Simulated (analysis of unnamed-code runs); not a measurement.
# A hopping polaron: hole on Br in BiBr₃

In BiBr₃ (C2/m) one electron was removed, and the hole traps itself on a Br atom with the lattice distorted round it. The picture follows the energy (PBEsol+U, 64 atoms) while all atoms move in a straight line from the structure with the hole on one atom to that with it on another, 3.4 Å away, keeping the lowest state found at each point.

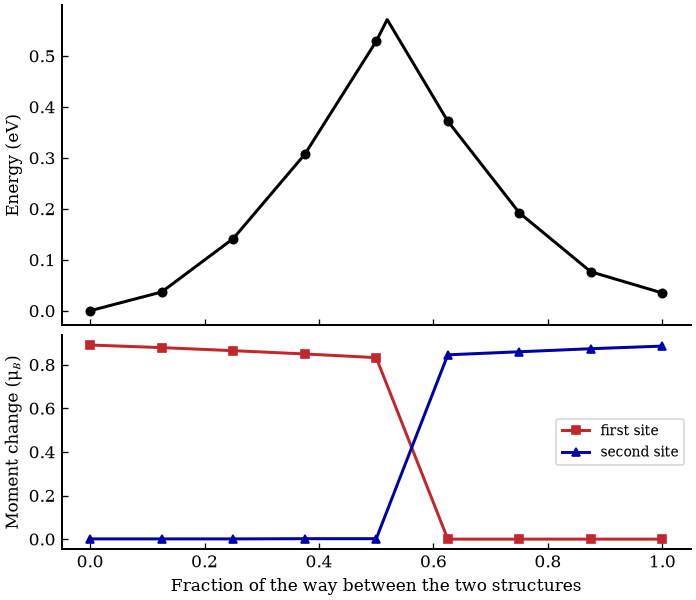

The energy rises to about 0.57 eV, where the state with the hole on the first atom crosses that with it on the second, 0.52 of the way along and the end lies 0.03 eV above the start. At the start the hole sits on the first Br atom, whose moment differs from that in the host by 0.89 μB; at the end it sits on the second. The straight line between the structures isn't the lowest path, and only a few of its points were run, so this is a rough figure for the barrier. Both the trapping and the barrier depend on the U that was chosen. A hole shared by two neighbouring anions wasn't compared. The host's structure is taken as given; whether BiBr₃ has it at room conditions isn't tested.

Values given without a source come from calculations.

Measured cost of this study's runs, whether or not they are used above (BiBr3, 64 atoms, k-mesh 1×1×1, cutoff 420 eV), all on 8 threads of Arm Neoverse V2, shared host:

| run | level | charge | runs | wall time |
| --- | --- | --- | --- | --- |
| relaxation of atoms | PBEsol+U | 0 | 1 | 43 s |
| relaxation of atoms | PBEsol+U, spin-polarised | +1 | 2 | 3.1 to 3.9 min each |
| SCF, from a saved state | PBEsol+U, spin-polarised | +1 | 10 | 31 to 60 s each |
| SCF | PBEsol+U, spin-polarised | +1 | 1 | 71 s |

Each time is that of one step. Some steps read the files of earlier runs, which need not all be listed here.
